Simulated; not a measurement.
# Single-point calculation of CH₉AlSi₂

CH₉AlSi₂, SMILES [AlH2][CH2][SiH2][SiH3], computed with RKS B97M-V/def2-mTZVP.

The geometry comes from this level: PBE0-D4/def2-TZVP. Figures and captions count atoms from 1; the log counts them from 0 in places.

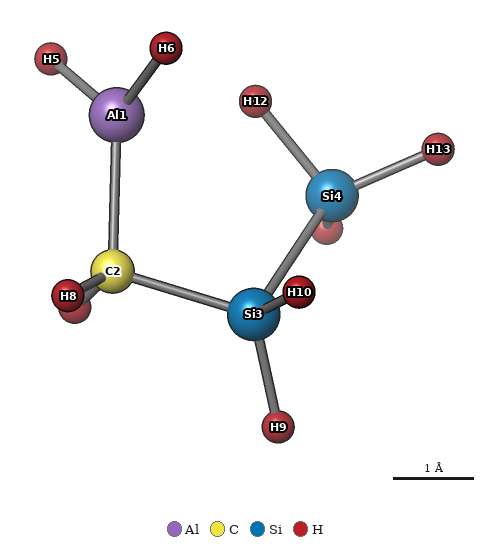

The input geometry (ball-and-stick view, seen at a tilt; atoms are numbered from 1 in the order of the input). Sticks mark near contacts.

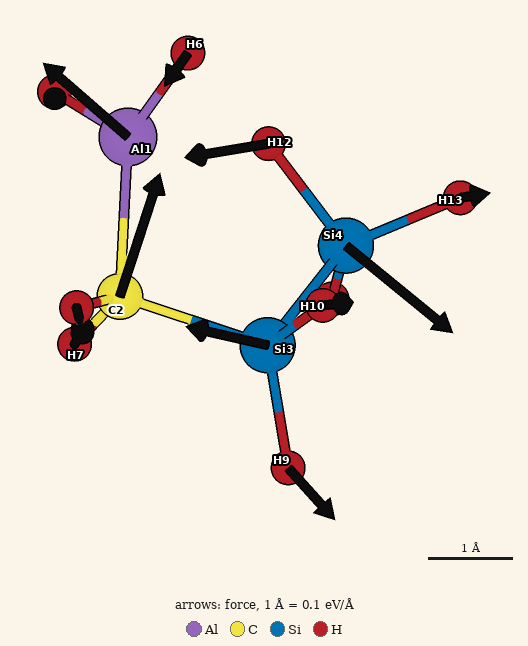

Forces on the atoms as black arrows (ball-and-stick view, seen at a tilt; atoms are numbered from 1 in the order of the input). The largest act on Si4 (0.17 eV/Å); C2 (0.16 eV/Å); Al1 (0.14 eV/Å); H7, H8 (0.13 eV/Å), among others. The geometry is not a stationary point of this energy.

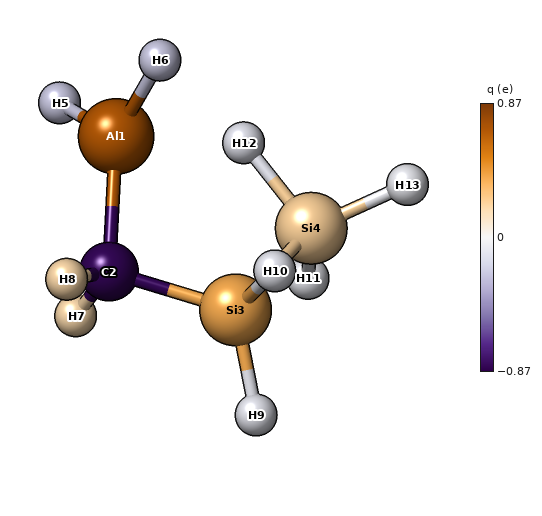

Mulliken charges, as the colour of each atom (ball-and-stick view, seen at a tilt; atoms are numbered from 1 in the order of the input; Mulliken charges depend strongly on the basis). By element: Al +0.69, C −0.82, Si +0.23 to +0.39 and H −0.24 to +0.20 e.

These pictures come from the run below.

**Input**
```yaml
crystal:
  periodic: [false, false, false]
  atoms:
    - {symbol: Al, position_ang: [-1.724181, 0.388631, 0.089268]}
    - {symbol: C, position_ang: [-0.684644, -1.218117, 0.593468]}
    - {symbol: Si, position_ang: [1.081461, -0.651444, 0.734786]}
    - {symbol: Si, position_ang: [1.155178, 0.905026, -1.017108]}
    - {symbol: H, position_ang: [-2.736830, 0.337856, -1.134005]}
    - {symbol: H, position_ang: [-1.748155, 1.594284, 1.126459]}
    - {symbol: H, position_ang: [-0.776247, -1.978182, -0.188794]}
    - {symbol: H, position_ang: [-1.033357, -1.654556, 1.534640]}
    - {symbol: H, position_ang: [2.144609, -1.685951, 0.591935]}
    - {symbol: H, position_ang: [1.318943, 0.089638, 2.003288]}
    - {symbol: H, position_ang: [1.411371, 0.325595, -2.362030]}
    - {symbol: H, position_ang: [-0.307503, 1.344700, -1.098136]}
    - {symbol: H, position_ang: [1.919854, 2.167618, -0.858971]}
basis:
  gaussian: {orbitals: def2-mTZVP}
hamiltonian: {xc: {name: B97M-V}}
scf: {lower_state_search: off}
output: {forces: true}
```

Run as:
```bash
dft run in.yaml --threads 4 --pin off --events-out ev --progress --plain --max-ram 10444MiB
```

**The program's output**
```
Functional definition: B97M-V
  name "B97M-V"
  cite "Mardirossian & Head-Gordon, J. Chem. Phys. 142, 074111 (2015) doi:10.1063/1.4907719"
  cite "Becke, J. Chem. Phys. 107, 8554 (1997) doi:10.1063/1.475007"
  cite "Vydrov & Van Voorhis, J. Chem. Phys. 133, 244103 (2010) doi:10.1063/1.3521275"
  # Of w^i u^j: cxij and so on, Table III.
  parameter cx00 = 1.000
  parameter cx01 = 1.308
  parameter cx02 = 1.901
  parameter cx10 = 0.416
  parameter cx11 = 3.070
  parameter css00 = 1.000
  parameter css02 = -1.855
  parameter css10 = -5.668
  parameter css32 = -20.497
  parameter css42 = -20.364
  parameter cos00 = 1.000
  parameter cos01 = 1.573
  parameter cos03 = -6.298
  parameter cos10 = 2.535
  parameter cos32 = -6.427
  parameter b = 6.0
  parameter c = 0.01
  gx(w, u) = cx00 + cx01*u + cx02*u^2 + (cx10 + cx11*u)*w
  gss(w, u) = css00 + css02*u^2 + css10*w + (css32*w^3 + css42*w^4)*u^2
  gos(w, u) = cos00 + cos01*u + cos03*u^3 + cos10*w + cos32*w^3*u^2
  exchange = spin_sum(e_x_unif_s*gx(b97_w, b97_u_x))
  correlation = spin_sum(e_c_pw_mod_same_spin*gss(b97_w, b97_u_same))
      + integral(e_c_pw_mod_opposite_spin*gos(b97_w_opposite, b97_u_opposite)) + vv10(b, c)
these checks for a lower state are left out or cut short: stability, starts, cluster_reference, orbital_swaps, neighbouring_geometries, increment
1239 factors; their error is unknown
mean field evaluation 1: about -23522.9079 eV, gradient 5.6e1 eV
mean field evaluation 2: about -23510.3700 eV, gradient 7.8e1 eV
mean field evaluation 4: about -23530.5671 eV, gradient 3.2e0 eV
mean field evaluation 8: about -23530.6143 eV, gradient 4.1e-2 eV
mean field evaluation 16: about -23530.5797 eV, gradient 1.3e-3 eV
mean field -23530.57974419 eV, -864.7328559991 hartree, gradient 6.8e-6 eV, S^2 0.000000; 0 other end points of the search recorded, 0 dependent functions left out
the calculation of the forces begins
reference -23530.57982496 eV, -864.7328589675 hartree; 28, 28 occupied and 84, 84 virtual orbitals, 1239 factors
Total energy: -23530.57982496 eV, -864.7328589675 hartree
Atom 0 at    -1.724181     0.388631     0.089268 Å, force    -0.134379     0.012263    -0.026136 eV/Å
Atom 1 at    -0.684644    -1.218117     0.593468 Å, force    -0.047839     0.148856    -0.041436 eV/Å
Atom 2 at     1.081461    -0.651444     0.734786 Å, force    -0.092164    -0.038692    -0.050275 eV/Å
Atom 3 at     1.155178     0.905026    -1.017108 Å, force     0.165249    -0.009334     0.015962 eV/Å
Atom 4 at    -2.736830     0.337856    -1.134005 Å, force     0.008376    -0.012773     0.053782 eV/Å
Atom 5 at    -1.748155     1.594284     1.126459 Å, force     0.000924    -0.049389    -0.012499 eV/Å
Atom 6 at    -0.776247    -1.978182    -0.188794 Å, force    -0.005260     0.022032     0.128004 eV/Å
Atom 7 at    -1.033357    -1.654556     1.534640 Å, force     0.030195    -0.021795    -0.127273 eV/Å
Atom 8 at     2.144609    -1.685951     0.591935 Å, force     0.082690    -0.017278    -0.004095 eV/Å
Atom 9 at     1.318943     0.089638     2.003288 Å, force     0.027456     0.023929     0.048262 eV/Å
Atom 10 at     1.411371     0.325595    -2.362030 Å, force     0.011085    -0.009676    -0.043437 eV/Å
Atom 11 at    -0.307503     1.344700    -1.098136 Å, force    -0.072527    -0.074907     0.069061 eV/Å
Atom 12 at     1.919854     2.167618    -0.858971 Å, force     0.026194     0.026764    -0.009920 eV/Å
Dipole moment:     0.281488    -0.212129    -0.020930 e Å
Checks for a lower state left out: stability, starts, cluster_reference, orbital_swaps, neighbouring_geometries, increment
```

**Key numbers**

- outcome: converged
- total energy: −23530.5798 eV
- largest force (length of the vector): 0.166 eV/Å
- dipole moment: 1.70 D
- hardware: 4 threads of Arm Neoverse V1, 23 GiB of memory available, shared host
- wall time: 4.6 s (CPU time 17 s)
- peak memory: 0.18 GiB
